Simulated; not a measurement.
## FeGe: convergence and level of theory in optics

Aim: to see which settings the spectrum of FeGe depends on, and what each costs. The cell comes from an older database entry, whose edges can differ from later determinations, mostly by under a per cent.

Calculated with an electronic-structure code; DFT, PBE, plane-wave PAW, default files, scalar-relativistic, independent-particle optical response without local fields.

The database entry behind the starting cell differs from later determinations by our own check (about 0.2 % short), so it need not match the best structure at ambient conditions.

### Step 1. The starting structure

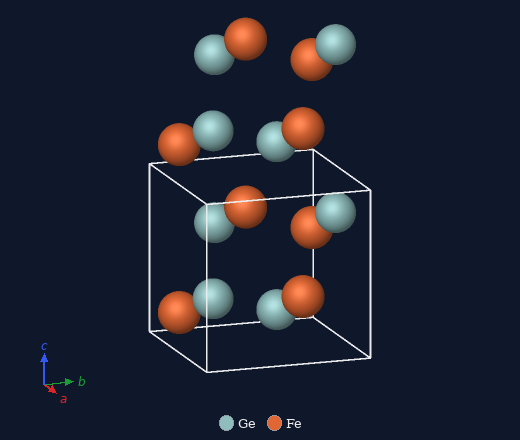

Start, viewed slightly off an axis; germanium teal, iron orange. 1×1×2 cells are drawn.

### Step 2. Spectrum

With the density converged, the vertical transitions are summed over the zone.

Contents of input.yaml:

```yaml
crystal:
  lattice:
    - [4.689, 0.0, 0.0]
    - [0.0, 4.689, 0.0]
    - [0.0, 0.0, 4.689]
  atoms:
    - { symbol: Ge, position: [0.158, 0.342, 0.658] }
    - { symbol: Ge, position: [0.342, 0.658, 0.158] }
    - { symbol: Ge, position: [0.658, 0.158, 0.342] }
    - { symbol: Ge, position: [0.842, 0.842, 0.842] }
    - { symbol: Fe, position: [0.865, 0.635, 0.365], spin: 3.0 }
    - { symbol: Fe, position: [0.635, 0.365, 0.865], spin: 3.0 }
    - { symbol: Fe, position: [0.365, 0.865, 0.635], spin: 3.0 }
    - { symbol: Fe, position: [0.135, 0.135, 0.135], spin: 3.0 }
magnetization:
  spin_polarized: true
kpoints:
  mp_grid: { grid: [5, 5, 5] }
scf:
  occupations: { method: fermi_dirac, width: 0.05 }
hamiltonian:
  xc: pbe
  pseudopotentials: { kind: paw }
output:
  optics:
    e_range: [0, 14]
    de: 0.05
    sigma: 0.1
    drude_damping: 0.03
    nscf_kmesh: { grid: [6, 6, 6] }
    bands: { spectra_wanted_up_to: 14 }
```

On the command line:

```bash
$ dft run input.yaml --threads 4 --pin off --max-ram 8192MiB --backend cpu --events-out ev --progress --plain --runs-dir out
```

Numbers of over 12 decimals in the logs are rounded to 6 here.

Output:

```text
[...]
Crystal: 8 atoms, lattice volume = 103.096 Å³
Basis set: ecut = 420 eV, 2007 PW (Γ)
Bands: 80, of which v1, the nominal top of the filled ones, is band 60 counted from 1 (59 counted from 0)
[...]
Space group: P213 (ITA 198), of the structure as read, at distance tolerance 4.7e-5 Å
[...]
k-points: 11 of 125 (time reversal used)
[...]
SCF 1 converged in 17 iterations: F = -35102.596005 eV  dr2 = 1.84e-12
[...]
SCF converged after 17 iterations
Magnetization: 4.2762 μB (62.1381 up, 57.8619 down)
[...]
Free energy (F): -35102.596005 eV
[...]
Fermi energy:    16.784794 eV
[...]
(head of the table of spectra)
# intraband_term = drude
# n_periodic_directions = 3
# eps1_interband_at_0(xx yy zz xy xz yz) = 119.305248 119.305248 119.305248 -0.000000 0.000000 -0.000000
# eps1_interband_at_0_completed(xx yy zz) = 119.455837 119.455837 119.455837
# k_sum = mesh_cells
# eps2_relative_error = 0.0022
# drude_weight_relative_error = 0.0132
# eps1_interband_at_0_relative_error = 0.0125
# f_sum_interband_n_eff(xx yy zz) = 42.675721 42.675721 42.675721
# f_sum_interband_n_eff_momentum_only(xx yy zz) = 28.819277 28.819277 28.819277
# fermi_ev = 16.786444
# fermi_mp_grid = 6 6 6
# fermi_mp_shift = 0 0 0
# occupation_method = fermi_dirac
# smearing_width_ev = 5e-2
# drude_damping_ev = 3e-2
# drude_plasma_energy_squared_ev2(xx yy zz xy xz yz) = 3.674435 3.674435 3.674435 0.000000 0.000000 0.000000
# drude_plasma_energy_ev(xx yy zz) = 1.916882 1.916882 1.916882
# f_sum_intraband_n_eff(xx yy zz) = 0.274737 0.274737 0.274737
# f_sum_n_eff(xx yy zz) = 42.950458 42.950458 42.950458 of n_electrons = 120.000000
```

The job ended after 25 min (4 threads of AMD EPYC (Zen 3), shared host; peak memory 3 GiB; 41 min of CPU time).

This step gave:

```
magnetization                                                : 4.276 μB
absolute magnetization                                       : 5.387 μB
site moments                                                 : -0.05554, -0.05554, -0.05554, -0.05554, 1.183, 1.183, 1.183, 1.183 μB
main peak of the optical conductivity above 1 eV, first axis : 5.145 eV
Drude plasma energy, first axis                              : 1.917 eV
bands summed                                                 : 109
spectra valid up to                                          : 24.02 eV
program's estimate of the k-sum error in Im epsilon          : 0.22 %
electrons in the f-sum                                       : 42.95
```

The Im ε, any direction has structure finer than the step of the table below, so its rows give means over 1 eV, whole bins alone (the curve runs from 0.3 to 14 eV). Peaks (eV: height): 0.3: 65.6, 5.2: 23.4.

Table of Im ε, any direction by photon energy; means over each step:

```
photon energy (eV)  Im ε, any direction
                 1                 28.1
                 2                 19.2
                 3                 13.6
                 4                 17.2
                 5                 19.5
                 6                 13.2
                 7                 7.93
                 8                 4.99
                 9                 3.71
                10                 2.82
                11                 2.13
                12                 1.88
                13                 1.50
```

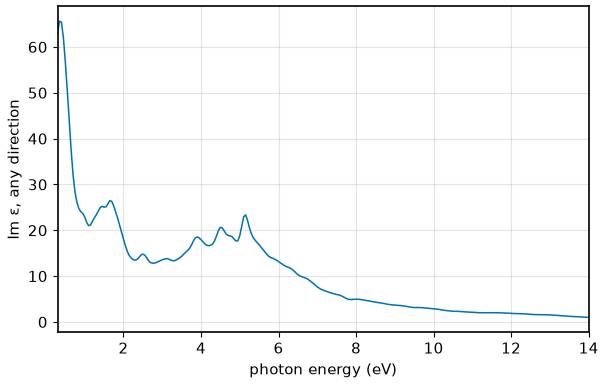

Im ε, any direction, plotted against photon energy.

### Step 3. Functional LDA

The cell stays as it is, so only the potential changes with the functional.

This step: DFT, LDA, plane-wave PAW, default files, scalar-relativistic, independent-particle optical response without local fields.

Edit input.yaml of step 2 so:

```diff
@@ -21,3 +21,3 @@
 hamiltonian:
-  xc: pbe
+  xc: lda
   pseudopotentials: { kind: paw }
```

Output:

```text
[...]
Crystal: 8 atoms, lattice volume = 103.096 Å³
Basis set: ecut = 420 eV, 2007 PW (Γ)
Bands: 80, of which v1, the nominal top of the filled ones, is band 60 counted from 1 (59 counted from 0)
[...]
k-points: 11 of 125 (time reversal used)
[...]
SCF 1 converged in 16 iterations: F = -34544.176120 eV  dr2 = 5.47e-14
[...]
SCF converged after 16 iterations
Magnetization: 4.1238 μB (62.0619 up, 57.9381 down)
[...]
Free energy (F): -34544.176120 eV
[...]
Fermi energy:    16.348411 eV
[...]
(head of the table of spectra)
# intraband_term = drude
# n_periodic_directions = 3
[...]
# eps1_interband_at_0_completed(xx yy zz) = 136.530862 136.530862 136.530862
# k_sum = mesh_cells
# eps2_relative_error = 0.0023
# drude_weight_relative_error = 0.0166
# eps1_interband_at_0_relative_error = 0.0131
# f_sum_interband_n_eff(xx yy zz) = 42.650142 42.650142 42.650142
# f_sum_interband_n_eff_momentum_only(xx yy zz) = 28.846124 28.846124 28.846124
# fermi_ev = 16.351057
# fermi_mp_grid = 6 6 6
# fermi_mp_shift = 0 0 0
# occupation_method = fermi_dirac
# smearing_width_ev = 5e-2
# drude_damping_ev = 3e-2
[...]
# drude_plasma_energy_ev(xx yy zz) = 1.750226 1.750226 1.750226
# f_sum_intraband_n_eff(xx yy zz) = 0.229042 0.229042 0.229042
# f_sum_n_eff(xx yy zz) = 42.879184 42.879184 42.879184 of n_electrons = 120.000000
```

It took 21 min on 4 threads; peak memory 3 GiB; 42 min of CPU time.

Read-outs, printed or worked out from the files:

```
magnetization                                                : 4.124 μB
absolute magnetization                                       : 4.973 μB
site moments                                                 : -0.04683, -0.04683, -0.04683, -0.04683, 1.111, 1.111, 1.111, 1.111 μB
main peak of the optical conductivity above 1 eV, first axis : 5.114 eV
Drude plasma energy, first axis                              : 1.750 eV
spectra valid up to                                          : 24.16 eV
program's estimate of the k-sum error in Im epsilon          : 0.23 %
electrons in the f-sum                                       : 42.88
```

The Im ε has structure finer than the step of the table below, so its rows give means over 1 eV, whole bins alone (the curve runs from 0.3 to 14 eV). Peaks (eV: height): base run 0.3: 65.6, 5.2: 23.4; functional LDA 0.3: 77.0, 1.6: 29.2, 5.1: 23.5.

The runs together. Im ε against photon energy; means over each step:

```
photon energy (eV)  base run  functional LDA
                 1      28.1            29.0
                 2      19.2            19.5
                 3      13.6            13.8
                 4      17.2            17.7
                 5      19.5            19.6
                 6      13.2            12.8
                 7      7.93            7.68
                 8      4.99            4.84
                 9      3.71            3.65
                10      2.82            2.79
                11      2.13            2.11
                12      1.88            1.86
                13      1.50            1.51
```

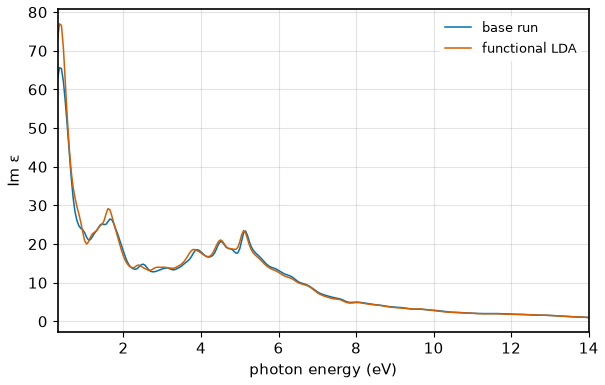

Im ε, plotted against photon energy.

The conductivity's main peak above 1 eV goes from 5.15 to 5.11 eV and the Drude plasma energy along the first axis goes from 1.92 to 1.75 eV, at about the same cost.

### Step 4. Functional r2SCAN

Against step 2, at the same geometry, the functional and the cutoff change.

One rung up from the GGA: a meta-GGA.

This step: DFT, r2SCAN, plane-wave PAW, default files, scalar-relativistic, independent-particle optical response without local fields.

Edit input.yaml of step 3 so:

```diff
@@ -21,3 +21,3 @@
 hamiltonian:
-  xc: lda
+  xc: r2scan
   pseudopotentials: { kind: paw }
```

Total energies of two functionals don't compare. The cutoff isn't typed and follows the default for these files.

Output:

```text
[...]
Crystal: 8 atoms, lattice volume = 103.096 Å³
Basis set: ecut = 500 eV, 2601 PW (Γ), exchange–correlation on 144×144×144 points (64 copies of the dense FFT grid, shifted against one another)
Bands: 80, of which v1, the nominal top of the filled ones, is band 60 counted from 1 (59 counted from 0)
[...]
k-points: 11 of 125 (time reversal used)
[...]
SCF 1 converged in 26 iterations: F = -35154.203510 eV  dr2 = 3.72e-12
[...]
SCF converged after 26 iterations
Magnetization: 7.5902 μB (63.7951 up, 56.2049 down)
[...]
Free energy (F): -35154.203510 eV
[...]
Fermi energy:    17.065241 eV
[...]
(head of the table of spectra)
# intraband_term = drude
# n_periodic_directions = 3
[...]
# eps1_interband_at_0_completed(xx yy zz) = 197.602946 197.602946 197.602946
# k_sum = mesh_cells
# eps2_relative_error = 0.0007
# drude_weight_relative_error = 0.0034
# eps1_interband_at_0_relative_error = 0.0051
# f_sum_interband_n_eff(xx yy zz) = 44.627403 44.627403 44.627403
# f_sum_interband_n_eff_momentum_only(xx yy zz) = 27.369464 27.369464 27.369464
# fermi_ev = 17.054748
# fermi_mp_grid = 6 6 6
# fermi_mp_shift = 0 0 0
# occupation_method = fermi_dirac
# smearing_width_ev = 5e-2
# drude_damping_ev = 3e-2
[...]
# drude_plasma_energy_ev(xx yy zz) = 2.721295 2.721295 2.721295
# f_sum_intraband_n_eff(xx yy zz) = 0.553703 0.553703 0.553703
# f_sum_n_eff(xx yy zz) = 45.181106 45.181106 45.181106 of n_electrons = 120.000000
```

Run time: 40 min. Hardware: 4 threads; peak memory 3.6 GiB.

Read-outs, printed or worked out from the files:

| Quantity | Value |
| --- | --- |
| magnetization | 7.590 μB |
| absolute magnetization | 9.736 μB |
| site moments | -0.08761, -0.08761, -0.08761, -0.08761, 2.137, 2.137, 2.137, 2.137 μB |
| main peak of the optical conductivity above 1 eV, first axis | 5.347 eV |
| Drude plasma energy, first axis | 2.721 eV |
| bands summed | 111 |
| spectra valid up to | 25.79 eV |
| program's estimate of the k-sum error in Im epsilon | 0.07 % |
| electrons in the f-sum | 45.18 |

The Im ε has structure finer than the step of the table below, so its rows give means over 1 eV, whole bins alone (the curve runs from 0.3 to 14 eV). Peaks (eV: height): base run 0.3: 65.6, 5.2: 23.4; functional r2SCAN 0.5: 118.

The runs together. The Im ε by photon energy; means over each step:

```
photon energy (eV)  base run  functional r2SCAN
                 1      28.1               44.4
                 2      19.2               20.7
                 3      13.6               12.1
                 4      17.2               12.0
                 5      19.5               15.2
                 6      13.2               13.8
                 7      7.93               9.51
                 8      4.99               5.93
                 9      3.71               4.02
                10      2.82               3.00
                11      2.13               2.31
                12      1.88               1.89
                13      1.50               1.53
```

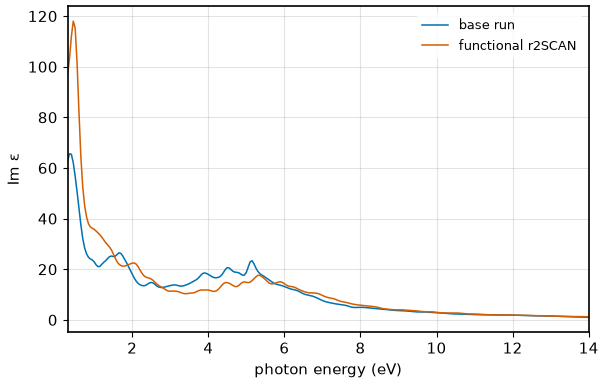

Im ε against photon energy.

The conductivity's main peak above 1 eV goes from 5.15 to 5.35 eV and the Drude plasma energy along the first axis goes from 1.92 to 2.72 eV, at 1.6 times the base run's time.

### Step 5. Runs side by side

Times are for 4 threads of AMD EPYC (Zen 3), shared host. The series side by side:

```
no.                run  Drude plasma energy, first axis (eV)  main peak of the optical conductivity above 1 eV, first axis (eV)    time  memory (GiB)
  1           spectrum                                 1.917                                                              5.145  25 min           3.0
  2     functional LDA                                 1.750                                                              5.114  21 min           3.0
  3  functional r2SCAN                                 2.721                                                              5.347  40 min           3.6
```

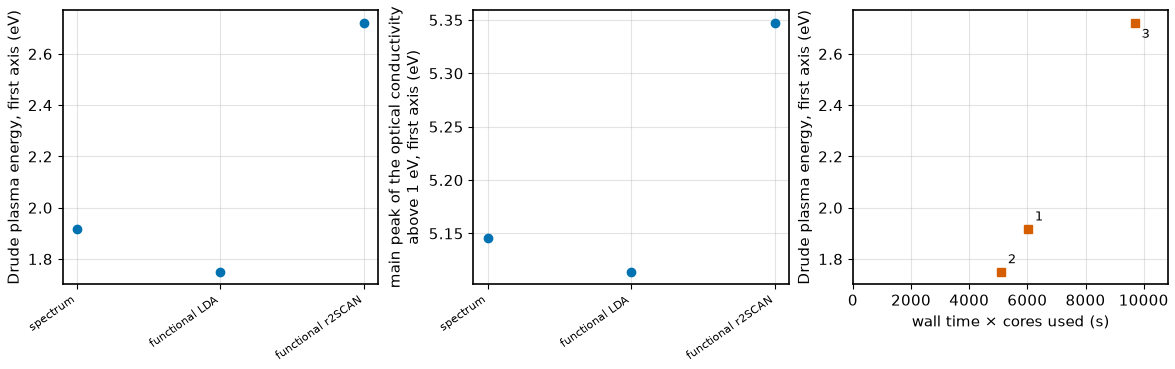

The series as plots; the last panel sets the first result against cost, with the runs numbered as in the table.

### Step 6. What came out

| Property | Result |
| --- | --- |
| main peak of the optical conductivity above 1 eV, first axis | 5.15 eV |
| Drude plasma energy, first axis | 1.92 eV |

What this shows: The Drude plasma energy along the first axis moves most in “functional r2SCAN” (+42 %) and “functional LDA” (-9 %). Along x the bare Drude plasma energy is 1.9 eV; Re ε first rises through zero at 0.21 eV, far lower, because interband transitions screen the carriers. Im ε is 58 there, so the loss peak at that energy is weak. Across the runs of step 5 the Drude plasma energy, first axis runs from 1.75 eV (functional LDA) to 2.72 eV (functional r2SCAN), while the wall time spans a factor of 1.9. In the base run ε includes the program's bounded estimate of what the bands above those summed add. The carriers' damping of 0.03 eV is typed, not computed; at 0.8 eV the carriers give 1 % of Im ε along the first axis; the rest comes from the sum over bands, which at low energy also holds close bands and the noise of the mesh. The magnetic state comes from one start and need not be the lowest. The Fermi-Dirac width of 0.05 eV acts as an electron temperature of 580 K in the carriers' term.

[Logs are printed without paths, hosts, clocks, repeated set-up lines and the standing remarks that a program may print on its own settings, such as how far it seeks lower states.]

[Hosts, paths, dates, database ids (printed as entryN), source tags and the programs' standing remarks are cut or masked in the printed files.]
